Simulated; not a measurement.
# The cluster CaF2− (doublet): one molecule under many settings

How do the results and run time of the cluster CaF2− (doublet) respond when the settings are drawn wide?

Computed with an electronic-structure code, Gaussian basis. Level: the settings change from run to run.

## Step 1: The molecule

The geometry comes from an earlier relaxation with PBE0-D4 in a triple-zeta def2 set; it is a stationary point.

3 atoms, charge -1, spin multiplicity 2.

Atoms are counted from 1 here; the program's logs count them from 0.

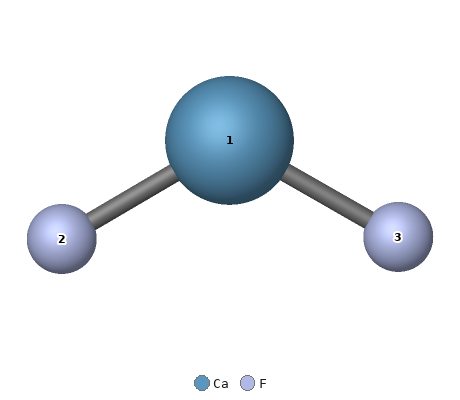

The geometry (calcium blue, fluorine light blue); atoms are numbered from 1 in the order of the file.

## Step 2: r2SCAN/def2-SVP

This run has atoms shaken by 0.03 Å.

Contents of in.yaml:

```yaml
crystal:
  periodic: [false, false, false]
  atoms:
    - {symbol: Ca, position_ang: [-0.682188, -0.068819, 0.122543]}
    - {symbol: F, position_ang: [-0.039318, -0.194713, -1.765396]}
    - {symbol: F, position_ang: [0.718976, 0.322387, 1.655277]}
basis:
  gaussian: {orbitals: def2-SVP}
total_charge: -1
magnetization: {spin_polarized: true, initial_magnetization: 1}
hamiltonian: {xc: {name: r2SCAN}}
scf: {omitted_lower_state_checks: [starts]}
```

Command:

```bash
dft run in.yaml --threads 4 --pin off --events-out ev --progress --plain --max-ram 3916MiB
```

What it wrote:

```text
Functional definition: r2SCAN
  name "r2SCAN"
  cite "Furness, Kaplan, Ning, Perdew & Sun, J. Phys. Chem. Lett. 11, 8208 (2020) doi:10.1021/acs.jpclett.0c02405"
  cite "Furness, Kaplan, Ning, Perdew & Sun, J. Phys. Chem. Lett. 11, 9248 (2020) doi:10.1021/acs.jpclett.0c03077"
  parent r2scan
  parameter k0 = 0.174
  parameter k1 = 0.065
  parameter a1 = 4.9479
  exchange = r2scan_x(k0 = k0, k1 = k1, a1 = a1)
  correlation = r2scan_c
these checks for a lower state are left out or cut short: starts
580 factors; their error is unknown
mean field evaluation 1: about -23865.4617 eV, gradient 1.7e1 eV
mean field evaluation 2: about -23863.1482 eV, gradient 3.2e1 eV
mean field evaluation 4: about -23866.4971 eV, gradient 5.4e-1 eV
mean field evaluation 8: about -23866.4791 eV, gradient 3.5e-2 eV
mean field -23866.47909925 eV, -877.0769296167 hartree, gradient 5.2e-5 eV, S^2 0.750300; 0 other end points of the search recorded, 0 dependent functions left out
reference -23866.47918062 eV, -877.0769326071 hartree; 20, 19 occupied and 32, 33 virtual orbitals, 580 factors
Total energy: -23866.47918062 eV, -877.0769326071 hartree
Checks for a lower state left out: starts
```

Wall time 1.1 s (4 threads of Arm Neoverse V2, shared host).

⟨S²⟩ 0.750.

## Step 3: B3LYP/ANO-RCC-VTZP

This run has charge 0, multiplicity 1, finite nuclei, D3(BJ) with three-body dispersion.

Contents of in.yaml:

```yaml
crystal:
  periodic: [false, false, false]
  atoms:
    - {symbol: Ca, position_ang: [-0.665006, -0.063997, 0.150938]}
    - {symbol: F, position_ang: [-0.035520, -0.196292, -1.793710]}
    - {symbol: F, position_ang: [0.700526, 0.260299, 1.642772]}
basis:
  gaussian: {orbitals: ANO-RCC-VTZP, nuclear_model: gaussian}
hamiltonian: {xc: {name: B3LYP}, dispersion: d3bjatm}
scf: {omitted_lower_state_checks: [starts]}
```

Same command.

What it wrote, shortened:

```text
Functional definition: B3LYP
  name "B3LYP"
  cite "Stephens, Devlin, Chabalowski & Frisch, J. Phys. Chem. 98, 11623 (1994) doi:10.1021/j100096a001"
  cite "Becke, Phys. Rev. A 38, 3098 (1988) doi:10.1103/PhysRevA.38.3098"
  cite "Lee, Yang & Parr, Phys. Rev. B 37, 785 (1988) doi:10.1103/PhysRevB.37.785"
  cite "Vosko, Wilk & Nusair, Can. J. Phys. 58, 1200 (1980) doi:10.1139/p80-159"
[...]
829 factors; their error is unknown
[...]
mean field -23962.53096701 eV, -880.6067706509 hartree, gradient 1.3e-5 eV, S^2 0.000000; 0 other end points of the search recorded, 0 dependent functions left out
reference -23962.53121969 eV, -880.6067799366 hartree; 19, 19 occupied and 79, 79 virtual orbitals, 829 factors
Total energy: -23962.57666154 eV, -880.6084498938 hartree
Relativity: scalar
Checks for a lower state left out: starts
```

It took 0.95 s on 4 threads of Arm Neoverse V2, shared host.

## Step 4: PBE0-DH/def2-SVPD

Options: coordinates scaled by 1.05, a grid of angular degree 23.

Contents of in.yaml:

```yaml
crystal:
  periodic: [false, false, false]
  atoms:
    - {symbol: Ca, position_ang: [-0.698257, -0.067196, 0.158485]}
    - {symbol: F, position_ang: [-0.037296, -0.206107, -1.883395]}
    - {symbol: F, position_ang: [0.735552, 0.273314, 1.724910]}
basis:
  gaussian: {orbitals: def2-SVPD, final_grid: {core_spheres: 8, valence_spheres: 7, degree: 23}}
total_charge: -1
magnetization: {spin_polarized: true, initial_magnetization: 1}
hamiltonian: {xc: {name: PBE0-DH}}
```

Same command.

What it wrote, shortened:

```text
Functional definition: PBE0-DH
  name "PBE0-DH"
  cite "Brémond & Adamo, J. Chem. Phys. 135, 024106 (2011) doi:10.1063/1.3604569"
  cite "Perdew, Burke & Ernzerhof, Phys. Rev. Lett. 77, 3865 (1996) doi:10.1103/PhysRevLett.77.3865"
[...]
751 factors; integrals over basis functions are off by at most 4.7e-4 eV
[...]
mean field -23857.03020268 eV, -876.7296890727 hartree, gradient 1.5e-6 eV, S^2 0.750081; 0 other end points of the search recorded, 0 dependent functions left out
7 core orbitals not correlated: weight in the atoms' cores, before any rotation towards them, 1.000 or more for the frozen orbitals, at most 0.000 for the correlated occupied ones
reference -23857.03023108 eV, -876.7296901162 hartree; 13, 12 occupied and 53, 54 virtual orbitals, 751 factors
second order -18.39762926 eV of doubles, -0.00000000 eV of singles
Total energy: -23859.32993474 eV, -876.8142026669 hartree
```

Wall time 0.75 s (4 threads of Arm Neoverse V2, shared host).

⟨S²⟩ 0.750.

## Step 5: LC-wPBE/def2-SVPD

Contents of in.yaml:

```yaml
crystal:
  periodic: [false, false, false]
  atoms:
    - {symbol: Ca, position_ang: [-0.665006, -0.063997, 0.150938]}
    - {symbol: F, position_ang: [-0.035520, -0.196292, -1.793710]}
    - {symbol: F, position_ang: [0.700526, 0.260299, 1.642772]}
basis:
  gaussian: {orbitals: def2-SVPD}
total_charge: -1
magnetization: {spin_polarized: true, initial_magnetization: 1}
hamiltonian: {xc: {name: LC-wPBE}}
output: {forces: true}
```

The command is unchanged.

What it wrote, shortened:

```text
Functional definition: LC-wPBE
  name "LC-wPBE"
  cite "Vydrov & Scuseria, J. Chem. Phys. 125, 234109 (2006) doi:10.1063/1.2409292"
  cite "Heyd & Scuseria, J. Chem. Phys. 120, 7274 (2004) doi:10.1063/1.1668634"
  cite "Ernzerhof & Perdew, J. Chem. Phys. 109, 3313 (1998) doi:10.1063/1.476928"
  cite "Perdew, Burke & Ernzerhof, Phys. Rev. Lett. 77, 3865 (1996) doi:10.1103/PhysRevLett.77.3865"
  parent pbe
[...]
676 factors; their error is unknown
301 factors; integrals over basis functions are off by at most 6.5e-5 eV
[...]
mean field -23863.90077227 eV, -876.9821778481 hartree, gradient 5.1e-5 eV, S^2 0.750100; 1 other end points of the search recorded, 0 dependent functions left out
[...]
reference -23863.90077228 eV, -876.9821778483 hartree; 20, 19 occupied and 53, 54 virtual orbitals, 676 factors
Total energy: -23863.90077228 eV, -876.9821778483 hartree
Atom 0 at    -0.665006    -0.063997     0.150938 Å, force    -0.086839    -0.008357     0.019710 eV/Å
Atom 1 at    -0.035520    -0.196292    -1.793710 Å, force     0.025582    -0.006886    -0.093135 eV/Å
Atom 2 at     0.700526     0.260299     1.642772 Å, force     0.061257     0.015244     0.073424 eV/Å
Dipole moment:     0.503409     0.048448    -0.114260 e Å
```

It took 1.2 s on 4 threads of Arm Neoverse V2, shared host.

Largest force 0.097 eV/Å, ⟨S²⟩ 0.750.

## Step 6: The runs in one table

| level | charge | multiplicity | geometry | functions | energy (eV) | time |
| --- | --- | --- | --- | --- | --- | --- |
| r2SCAN/def2-SVP | -1 | 2 | shaken | 52 | -23866.479 | 1.1 s |
| B3LYP/ANO-RCC-VTZP | 0 | 1 | relaxed | 98 | -23962.577 | 0.95 s |
| PBE0-DH/def2-SVPD | -1 | 2 | scaled | 73 | -23859.330 | 0.75 s |
| LC-wPBE/def2-SVPD | -1 | 2 | relaxed | 73 | -23863.901 | 1.2 s |

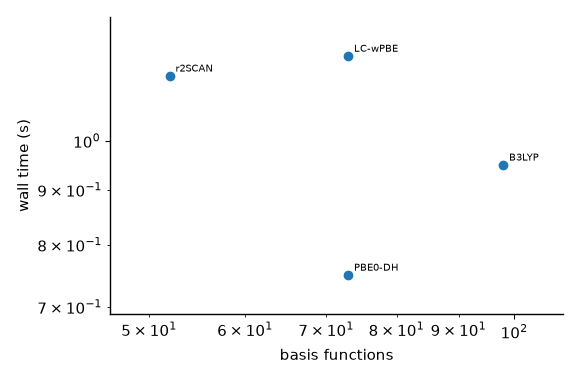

Wall time against the number of basis functions (shared host).

## Step 7: What came out

| quantity | value |
| --- | --- |
| runs | 4 |
| quickest | PBE0-DH/def2-SVPD, 0.75 s |
| slowest | LC-wPBE/def2-SVPD, 1.2 s |

**Reading.** The runs differ in state or geometry as well as level, so their energies can't be set against each other. The times lie within a factor of two. At the PBE0-D4/def2-TZVPD geometry and in the same state, the sound runs without point charges leave forces up to 0.10 eV/Å (LC-wPBE/def2-SVPD).
